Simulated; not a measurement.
**CH2Ga (doublet): PBE, r2SCAN, PBE0, B3LYP, r2SCAN0, wB97M-V, B2PLYP, RPA-PBE over vertical spin and charge gaps, cc-pVTZ**

How well do these functionals follow the top wave-function level for CH2Ga (doublet) over vertical spin and charge gaps?

Method: cc-pVTZ, all electrons in the functionals, frozen cores in the correlation of double hybrids and RPA; program: unnamed code, Gaussian basis.

Plan: PBE, r2SCAN, PBE0, B3LYP, r2SCAN0, wB97M-V, B2PLYP, RPA-PBE, at charge 0, doublet; charge 0, quartet; charge 1, singlet; charge 1, triplet (not every functional at every point).

7 further runs of the same task are left out: 5 for a known fault of the program, 2 set aside as unsound or not needed.

## 1. The system

The geometry is a PBE0/def2-TZVP stationary point (not a proven minimum). No spin-orbit coupling is included. The filled d shell of Ga may be among the frozen orbitals whatever the setting's name suggests; the logs give the count.

4 atoms, charge 0, spin multiplicity 2.

Atoms are counted from 1 here; the program's logs count them from 0.

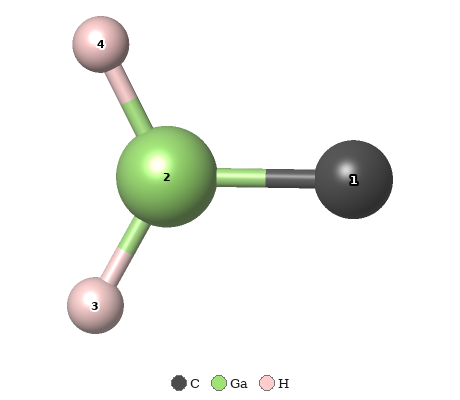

The geometry (carbon dark grey, gallium green, hydrogen pink); atoms are numbered from 1 in the order of the file.

No dispersion term is added; wB97M-V holds VV10 nonlocal correlation. B3LYP takes the VWN-RPA correlation.

The geometry shown and the zero of energy belong to the point charge 0, doublet. The yardstick, UCCSDT(Q), and other wave-function levels (R restricted, U unrestricted, valence and pair active spaces) come from earlier runs.

## 2. PBE, charge 0, doublet

in.yaml

```yaml
crystal:
  periodic: [false, false, false]
  atoms:
    - {symbol: C, position_ang: [0.000000, 0.001437, 1.708594]}
    - {symbol: Ga, position_ang: [0.000000, -0.000051, -0.265616]}
    - {symbol: H, position_ang: [0.000000, 1.379029, -1.003372]}
    - {symbol: H, position_ang: [0.000000, -1.392627, -0.982695]}
basis:
  gaussian: {orbitals: cc-pVTZ}
magnetization: {spin_polarized: true, initial_magnetization: 1}
hamiltonian: {xc: {name: PBE}}
output: {orbitals: {seedname: orbitals}}
```

The run is started by

```bash
$ dft run in.yaml --threads 2 --pin off --events-out ev --progress --plain --max-ram 16896MiB --backend cuda --devices 0, --max-vram 18GiB
```

What it wrote (excerpt; [...] marks lines left out):

```text
Functional definition: PBE
  name "PBE"
  cite "Perdew, Burke & Ernzerhof, Phys. Rev. Lett. 77, 3865 (1996) doi:10.1103/PhysRevLett.77.3865"
  parent pbe
[...]
647 factors; their error is unknown
[...]
mean field -53432.96572072 eV, -1963.6252720716 hartree, gradient 8.4e-6 eV, S^2 1.319132; 15 other end points of the search recorded, 0 dependent functions left out
reference -53432.96576067 eV, -1963.6252735396 hartree; 20, 19 occupied and 81, 82 virtual orbitals, 647 factors
Total energy: -53432.96576067 eV, -1963.6252735396 hartree
```

Run time: 6.5 s. Hardware: 1 × H100 (card shared with other runs) with 2 threads of AMD EPYC 7R13, shared host; peak host memory 0.76 GiB.

From the report: ⟨S²⟩ of the determinant 1.319 (pure doublet: 0.75). The determinant is far from a pure spin state, so its energy mixes those of several spin states (harmless only where they are near-degenerate, as at dissociation).

## 3. PBE, charge 0, quartet

in.yaml, as its differences from that of step 2:

```diff
@@ -9,3 +9,3 @@
   gaussian: {orbitals: cc-pVTZ}
-magnetization: {spin_polarized: true, initial_magnetization: 1}
+magnetization: {spin_polarized: true, initial_magnetization: 3}
 hamiltonian: {xc: {name: PBE}}
```

Same command.

What it wrote (excerpt; [...] marks lines left out):

```text
Functional definition: PBE
  name "PBE"
  cite "Perdew, Burke & Ernzerhof, Phys. Rev. Lett. 77, 3865 (1996) doi:10.1103/PhysRevLett.77.3865"
  parent pbe
[...]
647 factors; their error is unknown
[...]
mean field -53433.10130608 eV, -1963.6302547414 hartree, gradient 6.0e-5 eV, S^2 3.752492; 0 other end points of the search recorded, 0 dependent functions left out
reference -53433.10134739 eV, -1963.6302562597 hartree; 21, 18 occupied and 80, 83 virtual orbitals, 647 factors
Total energy: -53433.10134739 eV, -1963.6302562597 hartree
```

Run time: 3.8 s. Hardware: 1 × H100 (card shared with other runs) with 2 threads of AMD EPYC 7R13, shared host; peak host memory 0.75 GiB.

From the report: ⟨S²⟩ of the determinant 3.752 (pure quartet: 3.75).

From charge 0, doublet: -0.136 eV.

## 4. PBE, charge 1, singlet

in.yaml, as its differences from that of step 3:

```diff
@@ -9,3 +9,4 @@
   gaussian: {orbitals: cc-pVTZ}
-magnetization: {spin_polarized: true, initial_magnetization: 3}
+total_charge: 1
+magnetization: {spin_polarized: true, initial_magnetization: 0}
 hamiltonian: {xc: {name: PBE}}
```

The run is started by

```bash
$ dft run in.yaml --threads 1 --pin off --events-out ev --progress --plain --max-ram 2816MiB --backend cpu
```

What it wrote (excerpt; [...] marks lines left out):

```text
Functional definition: PBE
  name "PBE"
  cite "Perdew, Burke & Ernzerhof, Phys. Rev. Lett. 77, 3865 (1996) doi:10.1103/PhysRevLett.77.3865"
  parent pbe
[...]
647 factors; their error is unknown
[...]
mean field -53423.66961336 eV, -1963.2836464273 hartree, gradient 1.2e-5 eV, S^2 0.891071; 14 other end points of the search recorded, 0 dependent functions left out
reference -53423.66965215 eV, -1963.2836478525 hartree; 19, 19 occupied and 82, 82 virtual orbitals, 647 factors
Total energy: -53423.66965215 eV, -1963.2836478525 hartree
```

It took 21 s on 1 thread of AMD EPYC 7R13, shared host.

From the report: ⟨S²⟩ of the determinant 0.891 (pure singlet: 0.00). The determinant is far from a pure spin state, so its energy mixes those of several spin states (harmless only where they are near-degenerate, as at dissociation).

From charge 0, doublet: +9.296 eV.

## 5. PBE, charge 1, triplet

in.yaml, as its differences from that of step 4:

```diff
@@ -10,3 +10,3 @@
 total_charge: 1
-magnetization: {spin_polarized: true, initial_magnetization: 0}
+magnetization: {spin_polarized: true, initial_magnetization: 2}
 hamiltonian: {xc: {name: PBE}}
```

The run is started by

```bash
$ dft run in.yaml --threads 2 --pin off --events-out ev --progress --plain --max-ram 16896MiB --backend cuda --devices 0, --max-vram 18GiB
```

What it wrote (excerpt; [...] marks lines left out):

```text
Functional definition: PBE
  name "PBE"
  cite "Perdew, Burke & Ernzerhof, Phys. Rev. Lett. 77, 3865 (1996) doi:10.1103/PhysRevLett.77.3865"
  parent pbe
[...]
647 factors; their error is unknown
[...]
mean field -53423.90947624 eV, -1963.2924612255 hartree, gradient 2.3e-5 eV, S^2 2.044217; 7 other end points of the search recorded, 0 dependent functions left out
reference -53423.90951633 eV, -1963.2924626987 hartree; 20, 18 occupied and 81, 83 virtual orbitals, 647 factors
Total energy: -53423.90951633 eV, -1963.2924626987 hartree
```

It took 5.5 s on 1 × H100 (card shared with other runs) with 2 threads of AMD EPYC 7R13, shared host; peak host memory 0.75 GiB.

From the report: ⟨S²⟩ of the determinant 2.044 (pure triplet: 2.00).

From charge 0, doublet: +9.056 eV.

## 6. r2SCAN, charge 0, doublet

in.yaml, as its differences from that of step 5:

```diff
@@ -9,5 +9,3 @@
   gaussian: {orbitals: cc-pVTZ}
-total_charge: 1
-magnetization: {spin_polarized: true, initial_magnetization: 2}
-hamiltonian: {xc: {name: PBE}}
-output: {orbitals: {seedname: orbitals}}
+magnetization: {spin_polarized: true, initial_magnetization: 1}
+hamiltonian: {xc: {name: r2SCAN}}
```

The command is unchanged.

What it wrote (excerpt; [...] marks lines left out):

```text
Functional definition: r2SCAN
  name "r2SCAN"
  cite "Furness, Kaplan, Ning, Perdew & Sun, J. Phys. Chem. Lett. 11, 8208 (2020) doi:10.1021/acs.jpclett.0c02405"
  cite "Furness, Kaplan, Ning, Perdew & Sun, J. Phys. Chem. Lett. 11, 9248 (2020) doi:10.1021/acs.jpclett.0c03077"
  parent r2scan
[...]
647 factors; their error is unknown
[...]
mean field -53441.67849223 eV, -1963.9454605189 hartree, gradient 7.8e-6 eV, S^2 1.457017; 5 other end points of the search recorded, 0 dependent functions left out
reference -53441.67850703 eV, -1963.9454610627 hartree; 20, 19 occupied and 81, 82 virtual orbitals, 647 factors
Total energy: -53441.67850703 eV, -1963.9454610627 hartree
```

It took 7.5 s on 1 × H100 (card shared with other runs) with 2 threads of AMD EPYC 7R13, shared host; peak host memory 0.78 GiB.

From the report: ⟨S²⟩ of the determinant 1.457 (pure doublet: 0.75). The determinant is far from a pure spin state, so its energy mixes those of several spin states (harmless only where they are near-degenerate, as at dissociation).

## 7. r2SCAN, charge 0, quartet

in.yaml, as its differences from that of step 6:

```diff
@@ -9,3 +9,4 @@
   gaussian: {orbitals: cc-pVTZ}
-magnetization: {spin_polarized: true, initial_magnetization: 1}
+magnetization: {spin_polarized: true, initial_magnetization: 3}
 hamiltonian: {xc: {name: r2SCAN}}
+output: {forces: true}
```

Launched as before.

What it wrote:

```text
Functional definition: r2SCAN
  name "r2SCAN"
  cite "Furness, Kaplan, Ning, Perdew & Sun, J. Phys. Chem. Lett. 11, 8208 (2020) doi:10.1021/acs.jpclett.0c02405"
  cite "Furness, Kaplan, Ning, Perdew & Sun, J. Phys. Chem. Lett. 11, 9248 (2020) doi:10.1021/acs.jpclett.0c03077"
  parent r2scan
  parameter k0 = 0.174
  parameter k1 = 0.065
  parameter a1 = 4.9479
  exchange = r2scan_x(k0 = k0, k1 = k1, a1 = a1)
  correlation = r2scan_c
647 factors; their error is unknown
mean field evaluation 1: about -53440.1782 eV, gradient 2.1e1 eV
mean field evaluation 2: about -53437.6154 eV, gradient 3.0e1 eV
mean field evaluation 4: about -53441.9432 eV, gradient 1.8e0 eV
mean field evaluation 8: about -53441.9640 eV, gradient 3.7e-2 eV
mean field evaluation 16: about -53441.9534 eV, gradient 1.6e-5 eV
mean field -53441.95339311 eV, -1963.9555629396 hartree, gradient 1.6e-5 eV, S^2 3.754583; 0 other end points of the search recorded, 0 dependent functions left out
the calculation of the forces begins
reference -53441.95340807 eV, -1963.9555634895 hartree; 21, 18 occupied and 80, 83 virtual orbitals, 647 factors
Total energy: -53441.95340807 eV, -1963.9555634895 hartree
Atom 0 at     0.000000     0.001437     1.708594 Å, force    -0.000000     0.011287    -0.486390 eV/Å
Atom 1 at     0.000000    -0.000051    -0.265616 Å, force     0.000000    -0.043193     0.167970 eV/Å
Atom 2 at     0.000000     1.379029    -1.003372 Å, force    -0.000000    -0.070365     0.160556 eV/Å
Atom 3 at     0.000000    -1.392627    -0.982695 Å, force    -0.000000     0.102271     0.157864 eV/Å
Dipole moment:     0.000000     0.002934    -0.229562 e Å
```

Wall time 3.3 s (1 × H100 (card shared with other runs) with 2 threads of AMD EPYC 7R13, shared host); peak host memory 0.77 GiB.

From the report: ⟨S²⟩ of the determinant 3.755 (pure quartet: 3.75).

From charge 0, doublet: -0.275 eV.

## 8. r2SCAN, charge 1, singlet

in.yaml, as its differences from that of step 7:

```diff
@@ -9,4 +9,4 @@
   gaussian: {orbitals: cc-pVTZ}
-magnetization: {spin_polarized: true, initial_magnetization: 3}
+total_charge: 1
+magnetization: {spin_polarized: true, initial_magnetization: 0}
 hamiltonian: {xc: {name: r2SCAN}}
-output: {forces: true}
```

The run is started by

```bash
$ dft run in.yaml --threads 1 --pin off --events-out ev --progress --plain --max-ram 2816MiB --backend cpu
```

What it wrote (excerpt; [...] marks lines left out):

```text
Functional definition: r2SCAN
  name "r2SCAN"
  cite "Furness, Kaplan, Ning, Perdew & Sun, J. Phys. Chem. Lett. 11, 8208 (2020) doi:10.1021/acs.jpclett.0c02405"
  cite "Furness, Kaplan, Ning, Perdew & Sun, J. Phys. Chem. Lett. 11, 9248 (2020) doi:10.1021/acs.jpclett.0c03077"
  parent r2scan
[...]
647 factors; their error is unknown
[...]
mean field -53432.20717189 eV, -1963.5973959161 hartree, gradient 9.6e-6 eV, S^2 0.920817; 13 other end points of the search recorded, 0 dependent functions left out
reference -53432.20718598 eV, -1963.5973964339 hartree; 19, 19 occupied and 82, 82 virtual orbitals, 647 factors
Total energy: -53432.20718598 eV, -1963.5973964339 hartree
```

Wall time 44 s (1 thread of AMD EPYC 7R13, shared host).

From the report: ⟨S²⟩ of the determinant 0.921 (pure singlet: 0.00). The determinant is far from a pure spin state, so its energy mixes those of several spin states (harmless only where they are near-degenerate, as at dissociation).

From charge 0, doublet: +9.471 eV.

## 9. r2SCAN, charge 1, triplet

in.yaml, as its differences from that of step 8:

```diff
@@ -10,3 +10,3 @@
 total_charge: 1
-magnetization: {spin_polarized: true, initial_magnetization: 0}
+magnetization: {spin_polarized: true, initial_magnetization: 2}
 hamiltonian: {xc: {name: r2SCAN}}
```

The run is started by

```bash
$ dft run in.yaml --threads 2 --pin off --events-out ev --progress --plain --max-ram 16896MiB --backend cuda --devices 0, --max-vram 18GiB
```

What it wrote (excerpt; [...] marks lines left out):

```text
Functional definition: r2SCAN
  name "r2SCAN"
  cite "Furness, Kaplan, Ning, Perdew & Sun, J. Phys. Chem. Lett. 11, 8208 (2020) doi:10.1021/acs.jpclett.0c02405"
  cite "Furness, Kaplan, Ning, Perdew & Sun, J. Phys. Chem. Lett. 11, 9248 (2020) doi:10.1021/acs.jpclett.0c03077"
  parent r2scan
[...]
647 factors; their error is unknown
[...]
mean field -53432.55950092 eV, -1963.6103437693 hartree, gradient 1.9e-5 eV, S^2 2.037137; 6 other end points of the search recorded, 0 dependent functions left out
reference -53432.55951524 eV, -1963.6103442953 hartree; 20, 18 occupied and 81, 83 virtual orbitals, 647 factors
Total energy: -53432.55951524 eV, -1963.6103442953 hartree
```

Wall time 3 s (1 × H100 (card shared with other runs) with 2 threads of AMD EPYC 7R13, shared host); peak host memory 0.78 GiB.

From the report: ⟨S²⟩ of the determinant 2.037 (pure triplet: 2.00).

From charge 0, doublet: +9.119 eV.

## 10. PBE0, charge 0, doublet

in.yaml, as its differences from that of step 9:

```diff
@@ -9,4 +9,4 @@
   gaussian: {orbitals: cc-pVTZ}
-total_charge: 1
-magnetization: {spin_polarized: true, initial_magnetization: 2}
-hamiltonian: {xc: {name: r2SCAN}}
+magnetization: {spin_polarized: true, initial_magnetization: 1}
+hamiltonian: {xc: {name: PBE0}}
+output: {orbitals: {seedname: orbitals}}
```

Same command.

What it wrote (excerpt; [...] marks lines left out):

```text
Functional definition: PBE0
  name "PBE0"
  cite "Adamo & Barone, J. Chem. Phys. 110, 6158 (1999) doi:10.1063/1.478522"
  cite "Perdew, Burke & Ernzerhof, Phys. Rev. Lett. 77, 3865 (1996) doi:10.1103/PhysRevLett.77.3865"
  parent pbe
[...]
693 factors; their error is unknown
[...]
mean field -53434.24356031 eV, -1963.6722318101 hartree, gradient 7.4e-6 eV, S^2 1.372399; 5 other end points of the search recorded, 0 dependent functions left out
reference -53434.24359010 eV, -1963.6722329051 hartree; 20, 19 occupied and 81, 82 virtual orbitals, 693 factors
Total energy: -53434.24359010 eV, -1963.6722329051 hartree
```

Run time: 3.9 s. Hardware: 1 × H100 (card shared with other runs) with 2 threads of AMD EPYC 7R13, shared host; peak host memory 0.77 GiB.

From the report: ⟨S²⟩ of the determinant 1.372 (pure doublet: 0.75). The determinant is far from a pure spin state, so its energy mixes those of several spin states (harmless only where they are near-degenerate, as at dissociation).

## 11. PBE0, charge 0, quartet

in.yaml, as its differences from that of step 10:

```diff
@@ -9,4 +9,4 @@
   gaussian: {orbitals: cc-pVTZ}
-magnetization: {spin_polarized: true, initial_magnetization: 1}
+magnetization: {spin_polarized: true, initial_magnetization: 3}
 hamiltonian: {xc: {name: PBE0}}
-output: {orbitals: {seedname: orbitals}}
+output: {forces: true, orbitals: {seedname: orbitals}}
```

The command is unchanged.

What it wrote (excerpt; [...] marks lines left out):

```text
Functional definition: PBE0
  name "PBE0"
  cite "Adamo & Barone, J. Chem. Phys. 110, 6158 (1999) doi:10.1063/1.478522"
  cite "Perdew, Burke & Ernzerhof, Phys. Rev. Lett. 77, 3865 (1996) doi:10.1103/PhysRevLett.77.3865"
  parent pbe
[...]
693 factors; their error is unknown
[...]
mean field -53434.47363922 eV, -1963.6806870543 hartree, gradient 1.1e-5 eV, S^2 3.752806; 0 other end points of the search recorded, 0 dependent functions left out
[...]
Total energy: -53434.47366983 eV, -1963.6806881790 hartree
Atom 0 at     0.000000     0.001437     1.708594 Å, force     0.000000     0.011262    -0.375981 eV/Å
Atom 1 at     0.000000    -0.000051    -0.265616 Å, force    -0.000000    -0.043426     0.135195 eV/Å
Atom 2 at     0.000000     1.379029    -1.003372 Å, force     0.000000     0.016299     0.120760 eV/Å
Atom 3 at     0.000000    -1.392627    -0.982695 Å, force     0.000000     0.015865     0.120026 eV/Å
Dipole moment:     0.000000     0.002995    -0.253259 e Å
```

Run time: 3.8 s. Hardware: 1 × H100 (card shared with other runs) with 2 threads of AMD EPYC 7R13, shared host; peak host memory 0.77 GiB.

From the report: ⟨S²⟩ of the determinant 3.753 (pure quartet: 3.75).

From charge 0, doublet: -0.230 eV.

The fields below are evaluated on a grid from the run's orbitals.

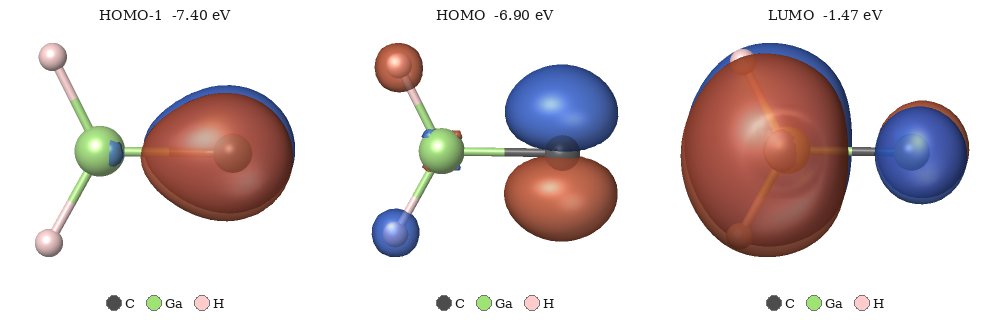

Frontier orbitals at PBE0/cc-pVTZ (alpha spin); each surface holds 70 % of the orbital's density, blue and red mark the sign.

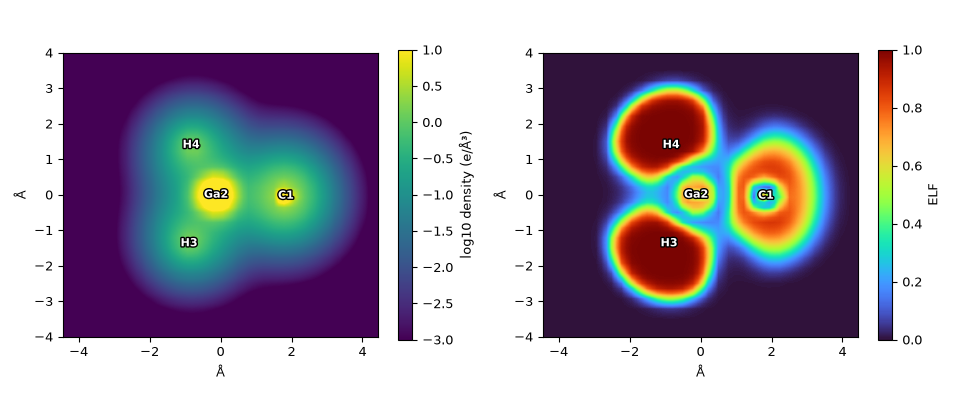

Density (left) and ELF (right) in a plane through or near 4 of the atoms.

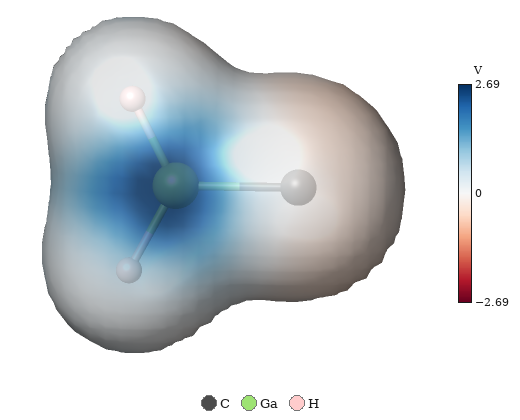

The potential that a unit positive charge feels on the 0.002 e/bohr³ surface, from -0.48 V near C1 to 2.69 V near Ga2.

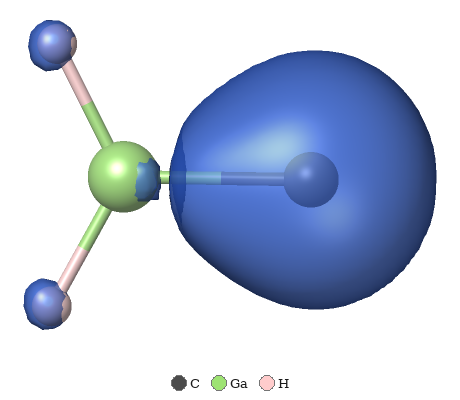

Spin density at ±0.05 e/Å³ (alpha excess blue, beta excess red).

## 12. PBE0, charge 1, singlet

in.yaml, as its differences from that of step 11:

```diff
@@ -9,4 +9,5 @@
   gaussian: {orbitals: cc-pVTZ}
-magnetization: {spin_polarized: true, initial_magnetization: 3}
+total_charge: 1
+magnetization: {spin_polarized: true, initial_magnetization: 0}
 hamiltonian: {xc: {name: PBE0}}
-output: {forces: true, orbitals: {seedname: orbitals}}
+output: {orbitals: {seedname: orbitals}}
```

The run is started by

```bash
$ dft run in.yaml --threads 1 --pin off --events-out ev --progress --plain --max-ram 2816MiB --backend cpu
```

What it wrote (excerpt; [...] marks lines left out):

```text
Functional definition: PBE0
  name "PBE0"
  cite "Adamo & Barone, J. Chem. Phys. 110, 6158 (1999) doi:10.1063/1.478522"
  cite "Perdew, Burke & Ernzerhof, Phys. Rev. Lett. 77, 3865 (1996) doi:10.1103/PhysRevLett.77.3865"
  parent pbe
[...]
693 factors; their error is unknown
[...]
mean field -53424.79833157 eV, -1963.3251260561 hartree, gradient 1.9e-5 eV, S^2 0.899327; 8 other end points of the search recorded, 0 dependent functions left out
reference -53424.79836009 eV, -1963.3251271042 hartree; 19, 19 occupied and 82, 82 virtual orbitals, 693 factors
Total energy: -53424.79836009 eV, -1963.3251271042 hartree
```

It took 14 s on 1 thread of AMD EPYC 7R13, shared host; peak memory 0.29 GiB.

From the report: ⟨S²⟩ of the determinant 0.899 (pure singlet: 0.00). The determinant is far from a pure spin state, so its energy mixes those of several spin states (harmless only where they are near-degenerate, as at dissociation).

From charge 0, doublet: +9.445 eV.

## 13. PBE0, charge 1, triplet

in.yaml, as its differences from that of step 12:

```diff
@@ -10,3 +10,3 @@
 total_charge: 1
-magnetization: {spin_polarized: true, initial_magnetization: 0}
+magnetization: {spin_polarized: true, initial_magnetization: 2}
 hamiltonian: {xc: {name: PBE0}}
```

The run is started by

```bash
$ dft run in.yaml --threads 2 --pin off --events-out ev --progress --plain --max-ram 16896MiB --backend cuda --devices 0, --max-vram 18GiB
```

What it wrote (excerpt; [...] marks lines left out):

```text
Functional definition: PBE0
  name "PBE0"
  cite "Adamo & Barone, J. Chem. Phys. 110, 6158 (1999) doi:10.1063/1.478522"
  cite "Perdew, Burke & Ernzerhof, Phys. Rev. Lett. 77, 3865 (1996) doi:10.1103/PhysRevLett.77.3865"
  parent pbe
[...]
693 factors; their error is unknown
[...]
mean field -53425.06877321 eV, -1963.3350646031 hartree, gradient 2.5e-5 eV, S^2 2.019525; 5 other end points of the search recorded, 0 dependent functions left out
reference -53425.06880261 eV, -1963.3350656838 hartree; 20, 18 occupied and 81, 83 virtual orbitals, 693 factors
Total energy: -53425.06880261 eV, -1963.3350656838 hartree
```

Wall time 1.9 s (1 × H100 (card shared with other runs) with 2 threads of AMD EPYC 7R13, shared host); peak host memory 0.76 GiB.

From the report: ⟨S²⟩ of the determinant 2.020 (pure triplet: 2.00).

From charge 0, doublet: +9.175 eV.

## 14. B3LYP, charge 0, doublet

in.yaml, as its differences from that of step 13:

```diff
@@ -9,5 +9,3 @@
   gaussian: {orbitals: cc-pVTZ}
-total_charge: 1
-magnetization: {spin_polarized: true, initial_magnetization: 2}
-hamiltonian: {xc: {name: PBE0}}
-output: {orbitals: {seedname: orbitals}}
+magnetization: {spin_polarized: true, initial_magnetization: 1}
+hamiltonian: {xc: {name: B3LYP}}
```

Launched as before.

What it wrote (excerpt; [...] marks lines left out):

```text
Functional definition: B3LYP
  name "B3LYP"
  cite "Stephens, Devlin, Chabalowski & Frisch, J. Phys. Chem. 98, 11623 (1994) doi:10.1021/j100096a001"
  cite "Becke, Phys. Rev. A 38, 3098 (1988) doi:10.1103/PhysRevA.38.3098"
  cite "Lee, Yang & Parr, Phys. Rev. B 37, 785 (1988) doi:10.1103/PhysRevB.37.785"
  cite "Vosko, Wilk & Nusair, Can. J. Phys. 58, 1200 (1980) doi:10.1139/p80-159"
[...]
676 factors; their error is unknown
[...]
mean field -53444.08673605 eV, -1964.0339618468 hartree, gradient 3.1e-6 eV, S^2 1.280953; 7 other end points of the search recorded, 0 dependent functions left out
reference -53444.08696182 eV, -1964.0339701436 hartree; 20, 19 occupied and 81, 82 virtual orbitals, 676 factors
Total energy: -53444.08696182 eV, -1964.0339701436 hartree
```

Wall time 3.6 s (1 × H100 (card shared with other runs) with 2 threads of AMD EPYC 7R13, shared host); peak host memory 0.78 GiB.

From the report: ⟨S²⟩ of the determinant 1.281 (pure doublet: 0.75). The determinant is far from a pure spin state, so its energy mixes those of several spin states (harmless only where they are near-degenerate, as at dissociation).

(Part 1 of 3 ends here.)
